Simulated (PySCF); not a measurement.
**dimethylselenide (C₂H₆Se): electronic excitations at several levels of theory**

Aim: compute the electronic excitations of dimethylselenide (C₂H₆Se) (`C[Se]C`) at several levels, and see how far they spread and what each costs.

Computed with PySCF 2.14.0, with density-fitted response routines of our own, on a single molecule in the gas phase. Atoms count from 0, in the outputs and in this text.

**What was measured.**

From NIST CCCBDB Release 22 (SRD 101), experimental dipoles, for the gas: dipole moment 1.41 D.

The results are compared with them further down.

## (1) Starting geometry

9 atoms, charge 0, multiplicity 1; geometry from: GFN2-xTB. The atoms were then displaced at random by about 0.03 Å, so the start is not that level's minimum.

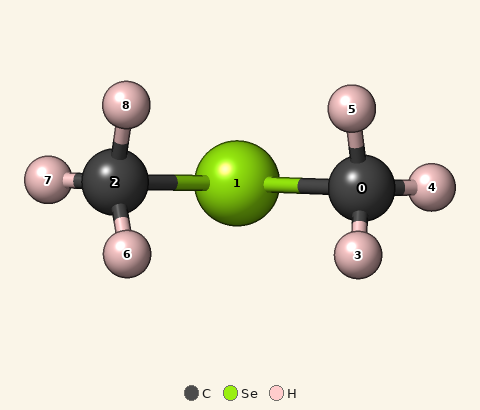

The starting geometry (carbon dark grey, selenium green, hydrogen pink), atoms numbered.

## (2) Optimising the geometry at PBE0-D3(BJ)/def2-SVP

Job settings and geometry (Å):

```
{"job": {"xc": "PBE0", "basis": "def2-SVP", "d3": "d3bj", "grid": 1, "shake": 0.03, "kind": "geom"}, "charge": 0, "multiplicity": 1}
C      1.519070     0.005470     0.154880
Se     0.036520     0.603230    -1.110120
C     -1.511430    -0.080770    -0.094880
H      1.527530    -0.990120     0.260160
H      2.401170     0.360320    -0.318470
H      1.291280     0.598480     1.087390
H     -1.309530    -1.154310     0.055440
H     -2.311260     0.161850    -0.639890
H     -1.483500     0.438400     0.956700
```

Command:

```bash
OMP_NUM_THREADS=1 python probes_run.py task.json out
```

One launch serves the whole session: the jobs run in the order shown.

Output:

```text
step   0  E = -2480.61321083  max force = 0.101048
step   1  E = -2480.63794321  max force = 0.011295
step   2  E = -2480.63891651  max force = 0.003317
step   3  E = -2480.63899354  max force = 0.000838
step   4  E = -2480.63899772  max force = 0.000153
optimisation converged
```

Run time: 10 s. Hardware: 1 thread of Arm Neoverse V2, shared host; peak memory 0.35 GiB.

Step by step:

| step | energy from step 0 (eV) | largest force component (eV/Å) |
| --- | --- | --- |
| 0 | 0.0000 | 5.1961 |
| 1 | -0.6730 | 0.5808 |
| 2 | -0.6995 | 0.1706 |
| 3 | -0.7016 | 0.0431 |
| 4 | -0.7017 | 0.0079 |

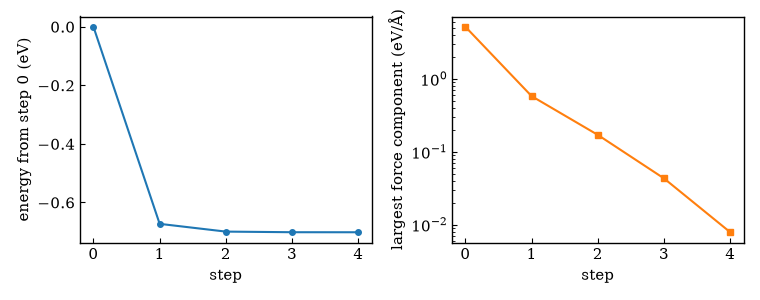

Energy and force, step by step.

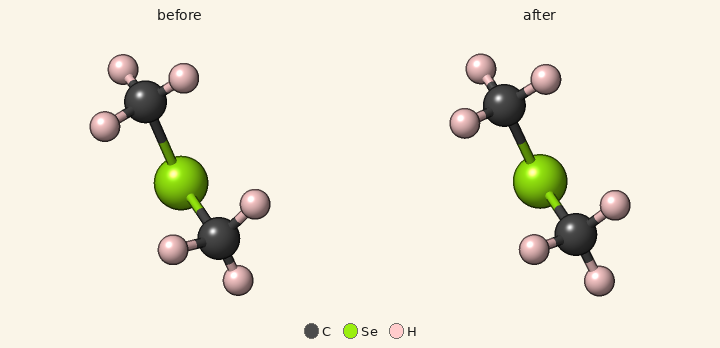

The geometry before (left) and after (right).

Close pairs (by a distance rule), those that changed most:

```csv
bond,before (Å),after (Å),change (Å)
C2–H7,0.998,1.099,+0.101
C0–H3,1.001,1.099,+0.098
C0–Se1,2.039,1.941,-0.098
C2–H8,1.173,1.099,-0.074
C0–H4,1.062,1.099,+0.037
Se1–C2,1.974,1.940,-0.033
C0–H5,1.128,1.099,-0.029
C2–H6,1.103,1.099,-0.004
```

The end geometry stands in the next job.

```
                         at the end point                 value
  point group (found at 0.08 Å tolerance)                   C2v
rotational constants (GHz, main isotopes)  11.415, 6.876, 4.543
                        dipole moment (D)                  1.45
```

## (3) Ultraviolet spectrum: PBE0/6-31G*

Job settings and geometry (Å):

```
{"job": {"kind": "uv", "xc": "PBE0", "basis": "6-31G*"}, "charge": 0, "multiplicity": 1}
C      1.465171     0.070060     0.126796
Se     0.063713     0.601768    -1.105729
C     -1.429219    -0.073407    -0.066258
H      1.479193    -1.021524     0.255439
H      2.421071     0.390096    -0.309985
H      1.335880     0.562319     1.100958
H     -1.342797    -1.159283     0.079825
H     -2.344354     0.137984    -0.636363
H     -1.488809     0.434537     0.906527
```

Level: TDDFT PBE0/6-31G*, vertical, gas phase, core orbitals frozen in the response.

Output:

```text
coarse grid: 32528 points
cycle   1  E = -2480.6677129143  dE = -8.935e-01  |g| = 2.509e-01  |ddm| = 2.641e+00
cycle   2  E = -2480.6715279141  dE = -3.815e-03  |g| = 2.242e-01  |ddm| = 5.350e-01
cycle   3  E = -2480.6841506345  dE = -1.262e-02  |g| = 4.140e-02  |ddm| = 2.203e-01
cycle   4  E = -2480.6846482733  dE = -4.976e-04  |g| = 8.491e-03  |ddm| = 6.119e-02
cycle   5  E = -2480.6846680925  dE = -1.982e-05  |g| = 3.673e-03  |ddm| = 1.653e-02
cycle   6  E = -2480.6846698197  dE = -1.727e-06  |g| = 2.759e-04  |ddm| = 3.484e-03
final grid: 67728 points
cycle   7  E = -2480.6846768686  dE = -1.599e-08  |g| = 1.911e-04  |ddm| = 5.520e-04
cycle   8  E = -2480.6846768705  dE = -1.827e-09  |g| = 1.529e-04  |ddm| = 2.290e-04
cycle   9  E = -2480.6846768730  dE = -2.548e-09  |g| = 1.492e-05  |ddm| = 1.019e-04
cycle  10  E = -2480.6846768731  dE = -4.729e-11  |g| = 4.406e-06  |ddm| = 1.564e-05
converged SCF energy = -2480.6846768731

Static polarisability (au): isotropic 43.495, principal 35.456 43.526 51.503

Singlet excitations
state   eV       nm        f      main configurations
  1   5.0193    247.0   0.00000   H->L 1.00
  2   6.6588    186.2   0.00023   H->L+1 0.98
  3   7.3822    168.0   0.00270   H->L+2 0.98
  4   8.2507    150.3   0.00263   H->L+3 0.99
  5   8.3018    149.3   0.13834   H-1->L 0.88
  6   8.7784    141.2   0.04943   H->L+4 0.98
  7   9.1232    135.9   0.02823   H-2->L 0.51, H-1->L+1 0.48
  8   9.1343    135.7   0.00008   H->L+5 0.99
  9   9.5509    129.8   0.09138   H->L+6 0.91
 10   9.7033    127.8   0.00008   H->L+7 1.00

Triplet excitations (Tamm-Dancoff, eV): 4.4301 5.6192 6.7608 7.1964
```

Run time: 3.6 s. Hardware: 1 thread of Arm Neoverse V2, shared host; peak memory 0.37 GiB.

The orbitals next to the gap, with their largest atomic shares:

| orbital | eV | atoms |
| --- | --- | --- |
| HOMO−3 | -11.39 | C0 30 %, C2 30 %, H3 10 % |
| HOMO−2 | -9.76 | Se1 29 %, C0 28 %, C2 28 % |
| HOMO−1 | -8.56 | Se1 62 %, C2 15 %, C0 15 % |
| HOMO | -5.88 | Se1 88 % |
| LUMO | 0.84 | Se1 63 %, C0 16 %, C2 16 % |
| LUMO+1 | 2.10 | Se1 51 %, C2 21 %, C0 21 % |
| LUMO+2 | 2.88 | C2 19 %, C0 19 %, Se1 16 % |

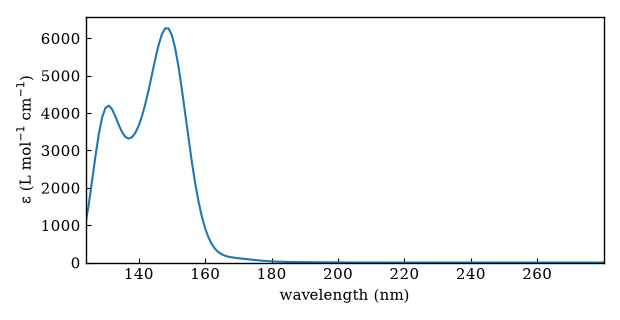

Absorption spectrum: each of the 10 states is a Gaussian band of 0.4 eV half-width at 1/e. Beyond the last state computed it falls off for lack of states.

Further results of this job:

```csv
property,computed,measured
dipole moment (D),1.70,1.41
polarisability (Å³),6.45,–
HOMO–LUMO gap (eV),6.72,–
−ε(HOMO) (eV),5.88,–
```

Measured: gas; NIST CCCBDB Release 22 (SRD 101), experimental dipoles.

## (4) Excited states and response: PBE0/def2-SVP

The job, as its differences from that of step 3:

```diff
@@ -1,2 +1,2 @@
-{"job": {"kind": "uv", "xc": "PBE0", "basis": "6-31G*"}, "charge": 0, "multiplicity": 1}
+{"job": {"kind": "uv", "xc": "PBE0", "basis": "def2-SVP"}, "charge": 0, "multiplicity": 1}
 C      1.465171     0.070060     0.126796
```

With the program's defaults for keys left out, this is: TDDFT PBE0/def2-SVP, vertical, gas phase, core orbitals frozen in the response.

Output:

```text
coarse grid: 32528 points
cycle   1  E = -2480.6206975369  dE = -9.187e-01  |g| = 2.176e-01  |ddm| = 2.865e+00
cycle   2  E = -2480.6240418515  dE = -3.344e-03  |g| = 1.947e-01  |ddm| = 5.011e-01
cycle   3  E = -2480.6334091328  dE = -9.367e-03  |g| = 3.821e-02  |ddm| = 1.926e-01
cycle   4  E = -2480.6338331309  dE = -4.240e-04  |g| = 9.197e-03  |ddm| = 5.948e-02
cycle   5  E = -2480.6338571415  dE = -2.401e-05  |g| = 3.059e-03  |ddm| = 1.681e-02
cycle   6  E = -2480.6338582404  dE = -1.099e-06  |g| = 3.253e-04  |ddm| = 2.531e-03
final grid: 67728 points
cycle   7  E = -2480.6338541458  dE = -1.526e-08  |g| = 2.654e-04  |ddm| = 8.127e-04
cycle   8  E = -2480.6338541459  dE = -1.064e-10  |g| = 2.472e-04  |ddm| = 4.365e-04
cycle   9  E = -2480.6338541585  dE = -1.256e-08  |g| = 4.087e-05  |ddm| = 2.290e-04
cycle  10  E = -2480.6338541589  dE = -3.729e-10  |g| = 4.262e-06  |ddm| = 3.656e-05
converged SCF energy = -2480.6338541589

Static polarisability (au): isotropic 44.390, principal 34.779 44.113 54.277

Singlet excitations
state   eV       nm        f      main configurations
  1   5.0480    245.6   0.00000   H->L 0.99
  2   6.4076    193.5   0.00000   H->L+1 1.00
  3   6.8099    182.1   0.00056   H->L+2 0.99
  4   7.8331    158.3   0.00383   H->L+3 0.99
  5   7.9971    155.0   0.04107   H->L+4 0.99
  6   8.1820    151.5   0.00005   H->L+5 0.99
  7   8.3163    149.1   0.11531   H-1->L 0.84, H->L+6 0.11
  8   8.9692    138.2   0.00001   H->L+7 0.99
  9   9.0902    136.4   0.05292   H-1->L+1 0.73, H-2->L 0.23
 10   9.0990    136.3   0.12793   H->L+6 0.87, H-1->L 0.09

Triplet excitations (Tamm-Dancoff, eV): 4.4397 5.5463 6.4895 6.8125
```

Run time: 4.6 s. Hardware: 1 thread of Arm Neoverse V2, shared host; peak memory 0.42 GiB.

This run: HOMO -5.88 eV, LUMO 0.85 eV; lowest singlet 5.05 eV.

## (5) Ultraviolet spectrum: PBE0/def2-TZVP

The job, as its differences from that of step 4:

```diff
@@ -1,2 +1,2 @@
-{"job": {"kind": "uv", "xc": "PBE0", "basis": "def2-SVP"}, "charge": 0, "multiplicity": 1}
+{"job": {"kind": "uv", "xc": "PBE0", "basis": "def2-TZVP"}, "charge": 0, "multiplicity": 1}
 C      1.465171     0.070060     0.126796
```

Level: TDDFT PBE0/def2-TZVP, vertical, gas phase, core orbitals frozen in the response.

Output:

```text
coarse grid: 32528 points
cycle   1  E = -2480.9965161030  dE = -8.965e-01  |g| = 3.539e-01  |ddm| = 2.146e+00
cycle   2  E = -2480.9976175866  dE = -1.101e-03  |g| = 3.213e-01  |ddm| = 4.327e-01
cycle   3  E = -2481.0155160804  dE = -1.790e-02  |g| = 6.113e-02  |ddm| = 2.057e-01
cycle   4  E = -2481.0165509086  dE = -1.035e-03  |g| = 9.472e-03  |ddm| = 5.885e-02
cycle   5  E = -2481.0165789508  dE = -2.804e-05  |g| = 2.274e-03  |ddm| = 9.991e-03
cycle   6  E = -2481.0165801747  dE = -1.224e-06  |g| = 5.999e-04  |ddm| = 2.345e-03
final grid: 67728 points
cycle   7  E = -2481.0166062477  dE = -1.311e-08  |g| = 6.384e-04  |ddm| = 1.282e-03
cycle   8  E = -2481.0166062422  dE =  5.555e-09  |g| = 6.647e-04  |ddm| = 8.783e-04
cycle   9  E = -2481.0166063092  dE = -6.699e-08  |g| = 3.414e-05  |ddm| = 4.296e-04
cycle  10  E = -2481.0166063095  dE = -2.806e-10  |g| = 5.360e-06  |ddm| = 2.745e-05
converged SCF energy = -2481.0166063095

Static polarisability (au): isotropic 51.683, principal 41.951 51.901 61.196

Singlet excitations
state   eV       nm        f      main configurations
  1   4.8355    256.4   0.00000   H->L 0.99
  2   6.0461    205.1   0.00023   H->L+1 1.00
  3   6.1569    201.4   0.01034   H->L+2 0.99
  4   7.4506    166.4   0.00038   H->L+3 0.99
  5   7.5786    163.6   0.04491   H->L+4 0.99
  6   7.7932    159.1   0.00004   H->L+5 0.99
  7   7.8708    157.5   0.07171   H-1->L 0.80, H->L+7 0.16
  8   8.4759    146.3   0.00001   H->L+6 1.00
  9   8.6638    143.1   0.08336   H-1->L+1 0.78, H-2->L 0.16
 10   8.6854    142.8   0.17299   H->L+7 0.81, H-1->L 0.13

Triplet excitations (Tamm-Dancoff, eV): 4.2979 5.3034 5.9634 6.5967
```

Run time: 9 s. Hardware: 1 thread of Arm Neoverse V2, shared host; peak memory 0.65 GiB.

This run: HOMO -6.01 eV, LUMO 0.44 eV; lowest singlet 4.84 eV.

## (6) Ultraviolet spectrum: PBE0/aug-cc-pVDZ

The job, as its differences from that of step 5:

```diff
@@ -1,2 +1,2 @@
-{"job": {"kind": "uv", "xc": "PBE0", "basis": "def2-TZVP"}, "charge": 0, "multiplicity": 1}
+{"job": {"kind": "uv", "xc": "PBE0", "basis": "aug-cc-pVDZ"}, "charge": 0, "multiplicity": 1}
 C      1.465171     0.070060     0.126796
```

Method: TDDFT PBE0/aug-cc-pVDZ, vertical, gas phase, core orbitals frozen in the response.

Output:

```text
coarse grid: 32528 points
cycle   1  E = -2480.9503453724  dE = -8.606e-01  |g| = 2.224e-01  |ddm| = 5.556e+00
cycle   2  E = -2480.9520682159  dE = -1.723e-03  |g| = 2.229e-01  |ddm| = 9.400e-01
cycle   3  E = -2480.9651797976  dE = -1.311e-02  |g| = 3.218e-02  |ddm| = 4.203e-01
cycle   4  E = -2480.9654828869  dE = -3.031e-04  |g| = 1.148e-02  |ddm| = 8.322e-02
cycle   5  E = -2480.9655229319  dE = -4.004e-05  |g| = 1.759e-03  |ddm| = 2.822e-02
cycle   6  E = -2480.9655236631  dE = -7.312e-07  |g| = 4.379e-04  |ddm| = 4.488e-03
final grid: 67728 points
cycle   7  E = -2480.9655397156  dE = -3.570e-08  |g| = 4.051e-04  |ddm| = 3.908e-03
cycle   8  E = -2480.9655397238  dE = -8.183e-09  |g| = 3.754e-04  |ddm| = 1.771e-03
cycle   9  E = -2480.9655397624  dE = -3.863e-08  |g| = 3.342e-05  |ddm| = 8.776e-04
cycle  10  E = -2480.9655397627  dE = -3.365e-10  |g| = 5.975e-06  |ddm| = 6.008e-05
converged SCF energy = -2480.9655397627

Static polarisability (au): isotropic 56.177, principal 47.783 56.080 64.666

Singlet excitations
state   eV       nm        f      main configurations
  1   4.6207    268.3   0.00000   H->L+1 0.92, H->L+5 0.08
  2   4.9379    251.1   0.00648   H->L 0.98
  3   5.4479    227.6   0.03165   H->L+2 0.94
  4   5.8131    213.3   0.02971   H->L+3 0.99
  5   6.1240    202.5   0.00014   H->L+4 0.93
  6   6.1334    202.1   0.00000   H->L+5 0.90, H->L+1 0.08
  7   6.5177    190.2   0.00000   H->L+6 0.99
  8   6.7047    184.9   0.00304   H->L+7 0.99
  9   6.9822    177.6   0.03996   H->L+8 0.98
 10   7.3681    168.3   0.04218   H->L+9 0.96

Triplet excitations (Tamm-Dancoff, eV): 4.1889 4.7800 5.0499 5.7481
```

Wall time 7.6 s (1 thread of Arm Neoverse V2, shared host); peak memory 0.61 GiB.

This run: HOMO -6.02 eV, LUMO -0.09 eV; lowest singlet 4.62 eV.

## (7) TDDFT and polarisability: PBE0/aug-cc-pVTZ

The job, as its differences from that of step 6:

```diff
@@ -1,2 +1,2 @@
-{"job": {"kind": "uv", "xc": "PBE0", "basis": "aug-cc-pVDZ"}, "charge": 0, "multiplicity": 1}
+{"job": {"kind": "uv", "xc": "PBE0", "basis": "aug-cc-pVTZ"}, "charge": 0, "multiplicity": 1}
 C      1.465171     0.070060     0.126796
```

Level: TDDFT PBE0/aug-cc-pVTZ, vertical, gas phase, core orbitals frozen in the response.

Output:

```text
coarse grid: 32528 points
cycle   1  E = -2481.0422133353  dE = -8.893e-01  |g| = 3.156e-01  |ddm| = 5.994e+00
cycle   2  E = -2481.0433922294  dE = -1.179e-03  |g| = 2.872e-01  |ddm| = 1.195e+00
cycle   3  E = -2481.0604079885  dE = -1.702e-02  |g| = 5.986e-02  |ddm| = 5.282e-01
cycle   4  E = -2481.0613850814  dE = -9.771e-04  |g| = 9.611e-03  |ddm| = 1.151e-01
cycle   5  E = -2481.0614138750  dE = -2.879e-05  |g| = 3.416e-03  |ddm| = 1.884e-02
cycle   6  E = -2481.0614162838  dE = -2.409e-06  |g| = 5.504e-04  |ddm| = 5.229e-03
final grid: 67728 points
cycle   7  E = -2481.0614147348  dE = -5.319e-08  |g| = 5.626e-04  |ddm| = 1.625e-02
cycle   8  E = -2481.0614147285  dE =  6.282e-09  |g| = 5.770e-04  |ddm| = 1.642e-03
cycle   9  E = -2481.0614147935  dE = -6.497e-08  |g| = 4.878e-05  |ddm| = 8.032e-04
cycle  10  E = -2481.0614147940  dE = -5.193e-10  |g| = 6.236e-06  |ddm| = 7.550e-05
converged SCF energy = -2481.0614147940

Static polarisability (au): isotropic 56.990, principal 48.960 56.674 65.337

Singlet excitations
state   eV       nm        f      main configurations
  1   4.6232    268.2   0.00000   H->L+1 0.90, H->L+5 0.10
  2   4.9375    251.1   0.00754   H->L 0.97
  3   5.4324    228.2   0.03001   H->L+2 0.93
  4   5.7627    215.1   0.02614   H->L+3 0.99
  5   6.0658    204.4   0.00000   H->L+5 0.86, H->L+1 0.10
  6   6.0861    203.7   0.00021   H->L+4 0.91
  7   6.4326    192.7   0.00000   H->L+6 0.98
  8   6.5671    188.8   0.00123   H->L+7 0.98
  9   6.7107    184.8   0.04247   H->L+8 0.98
 10   6.9915    177.3   0.02416   H->L+9 0.98

Triplet excitations (Tamm-Dancoff, eV): 4.1747 4.7722 5.0507 5.6994
```

It took 23 s on 1 thread of Arm Neoverse V2, shared host; peak memory 0.94 GiB.

In short: HOMO -6.04 eV, LUMO -0.13 eV; lowest singlet 4.62 eV.

## (8) Ultraviolet spectrum: PBE0/def2-TZVPD

The job, as its differences from that of step 7:

```diff
@@ -1,2 +1,2 @@
-{"job": {"kind": "uv", "xc": "PBE0", "basis": "aug-cc-pVTZ"}, "charge": 0, "multiplicity": 1}
+{"job": {"kind": "uv", "xc": "PBE0", "basis": "def2-TZVPD"}, "charge": 0, "multiplicity": 1}
 C      1.465171     0.070060     0.126796
```

Level: TDDFT PBE0/def2-TZVPD, vertical, gas phase, core orbitals frozen in the response.

Output:

```text
coarse grid: 32528 points
cycle   1  E = -2480.9973789641  dE = -8.969e-01  |g| = 3.542e-01  |ddm| = 2.416e+00
cycle   2  E = -2480.9984582075  dE = -1.079e-03  |g| = 3.216e-01  |ddm| = 5.003e-01
cycle   3  E = -2481.0163258227  dE = -1.787e-02  |g| = 6.109e-02  |ddm| = 2.250e-01
cycle   4  E = -2481.0173558648  dE = -1.030e-03  |g| = 9.665e-03  |ddm| = 6.407e-02
cycle   5  E = -2481.0173851158  dE = -2.925e-05  |g| = 2.439e-03  |ddm| = 1.210e-02
cycle   6  E = -2481.0173865219  dE = -1.406e-06  |g| = 6.335e-04  |ddm| = 2.873e-03
final grid: 67728 points
cycle   7  E = -2481.0174125632  dE = -2.115e-08  |g| = 6.830e-04  |ddm| = 6.646e-03
cycle   8  E = -2481.0174125554  dE =  7.769e-09  |g| = 7.192e-04  |ddm| = 1.162e-03
cycle   9  E = -2481.0174126340  dE = -7.856e-08  |g| = 3.349e-05  |ddm| = 5.590e-04
cycle  10  E = -2481.0174126343  dE = -2.801e-10  |g| = 6.218e-06  |ddm| = 3.063e-05
converged SCF energy = -2481.0174126343

Static polarisability (au): isotropic 56.772, principal 48.797 56.412 65.107

Singlet excitations
state   eV       nm        f      main configurations
  1   4.6454    266.9   0.00000   H->L 0.95
  2   5.2652    235.5   0.00949   H->L+1 0.94
  3   5.4891    225.9   0.03005   H->L+2 0.92
  4   6.0226    205.9   0.03801   H->L+3 0.99
  5   6.3986    193.8   0.00000   H->L+4 0.91
  6   6.4972    190.8   0.00000   H->L+5 0.96
  7   7.1358    173.7   0.00002   H->L+6 0.95
  8   7.1502    173.4   0.08704   H->L+7 0.98
  9   7.4017    167.5   0.00233   H->L+8 0.98
 10   7.5121    165.0   0.02778   H-1->L 0.67, H->L+10 0.17, H->L+11 0.13

Triplet excitations (Tamm-Dancoff, eV): 4.1880 4.9371 5.1965 5.8897
```

Wall time 12 s (1 thread of Arm Neoverse V2, shared host); peak memory 0.81 GiB.

This run: HOMO -6.04 eV, LUMO 0.03 eV; lowest singlet 4.65 eV.

## (9) Side by side: electronic excitations

Excitations and ground-state properties, with basis size and wall time:

| run | lowest singlet (eV) | brightest (eV) | f | gap (eV) | α (Å³) | μ (D) | functions | time |
| --- | --- | --- | --- | --- | --- | --- | --- | --- |
| PBE0/6-31G* | 5.02 | 8.30 | 0.138 | 6.72 | 6.45 | 1.70 | 72 | 3.6 s |
| PBE0/def2-SVP | 5.05 | 9.10 | 0.128 | 6.73 | 6.58 | 1.45 | 90 | 4.6 s |
| PBE0/def2-TZVP | 4.84 | 8.69 | 0.173 | 6.46 | 7.66 | 1.53 | 146 | 9 s |
| PBE0/aug-cc-pVDZ | 4.62 | 7.37 | 0.042 | 5.92 | 8.32 | 1.57 | 136 | 7.6 s |
| PBE0/aug-cc-pVTZ | 4.62 | 6.71 | 0.042 | 5.91 | 8.45 | 1.53 | 289 | 23 s |
| PBE0/def2-TZVPD | 4.65 | 7.15 | 0.087 | 6.07 | 8.41 | 1.54 | 185 | 12 s |

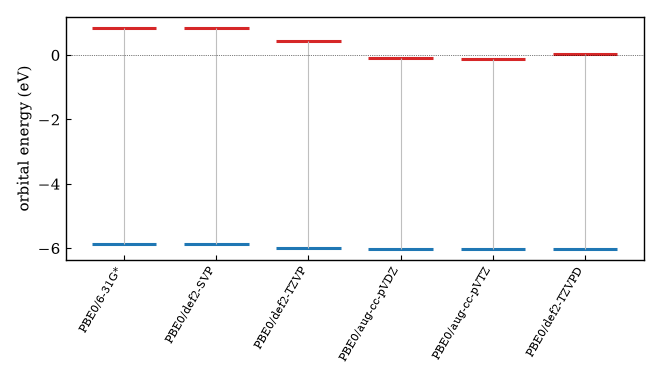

HOMO (blue) and LUMO (red) run by run.

Measured dipole: 1.41 D (gas; NIST CCCBDB Release 22 (SRD 101), experimental dipoles).

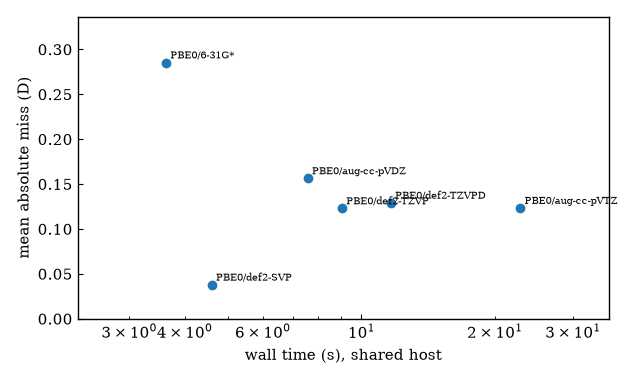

Cost against miss for the measured dipole.

## (10) What came out

```
                                quantity                        value
                             point group                          C2v
    rotational constants (main isotopes)        11.41, 6.88, 4.54 GHz
            lowest singlet (PBE0/6-31G*)  5.02 eV (247 nm), f = 0.000
brightest single state of those computed  state 5, 8.30 eV, f = 0.138
                          lowest triplet                      4.43 eV
             range of the lowest singlet              4.62 to 5.05 eV
```

Single values in the summary come from the first run of each kind that ended normally (PBE0/6-31G*), which need not be the best level. The start was shaken at random, so part of the energy gained undoes that. The first singlet state (HOMO→LUMO 1.00) lies at 5.02 eV and is dark; of the 10 states computed, the strongest absorption comes from state 5 at 8.30 eV. The lowest triplet lies 0.59 eV below the lowest singlet (triplets in Tamm-Dancoff, singlets in full TDDFT). States above −ε(HOMO) lie where TDDFT describes them poorly and they hang on the basis; the brightest is among them. The basis of PBE0/6-31G* has no diffuse functions, so Rydberg states are missing and the high states are unreliable. The dipole moment, 1.70 D, compares with 1.41 D measured. The lowest singlet runs from 4.62 eV (PBE0/aug-cc-pVDZ) to 5.05 eV (PBE0/def2-SVP), while the orbital gap spans 5.91 to 6.73 eV. The lowest state need not be the same one in every run. The runs solved for a few states only, so the brightest column depends on that window. For the measured dipole, PBE0/def2-SVP misses least (0.04 D, 4.6 s) and PBE0/6-31G* most (0.29 D, 3.6 s). One molecule ranks no method: errors cancel, and vibration and temperature are missing from all runs.
